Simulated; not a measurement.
# H on the F site in InF₃: how the atoms around it move

H on the F site in InF₃, a crystal with space group R3̄c: neutral, in a supercell of 64 atoms. The atoms were relaxed with PBEsol.

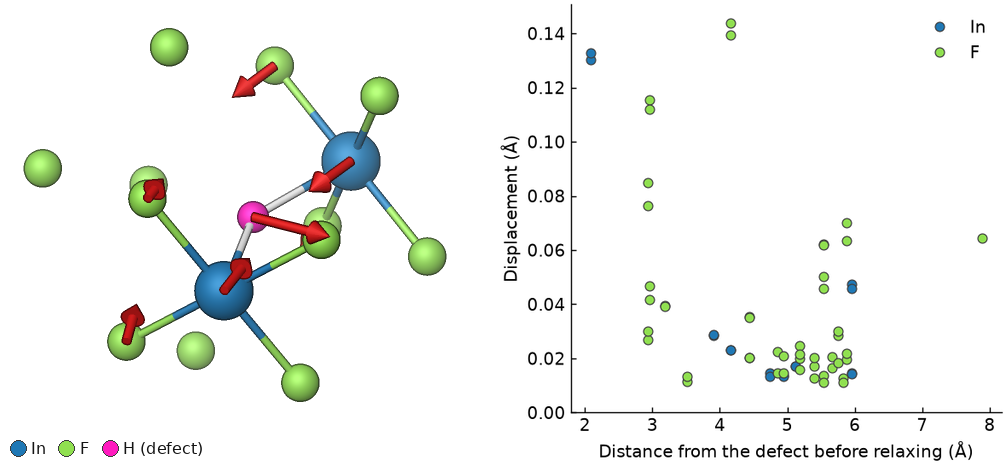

Left: the surroundings of the defect before relaxing, with arrows 8 times as long as the displacements. Right: how far each other atom moves.

The nearest neighbours of the H atom are two In. Their distance from it shrinks from 2.08 to 1.90 Å on average. H itself leaves the site's centre by 0.19 Å. The largest displacement of another atom is 0.14 Å; beyond 5.4 Å, half the shortest distance between a defect and its periodic image, no atom moves by more than 0.08 Å.

Run time: 79 s on 4 threads of Arm Neoverse V1, shared host (relaxation of atoms, PBEsol, In16HF47, 64 atoms, k-mesh 1×1×1, cutoff 420 eV).
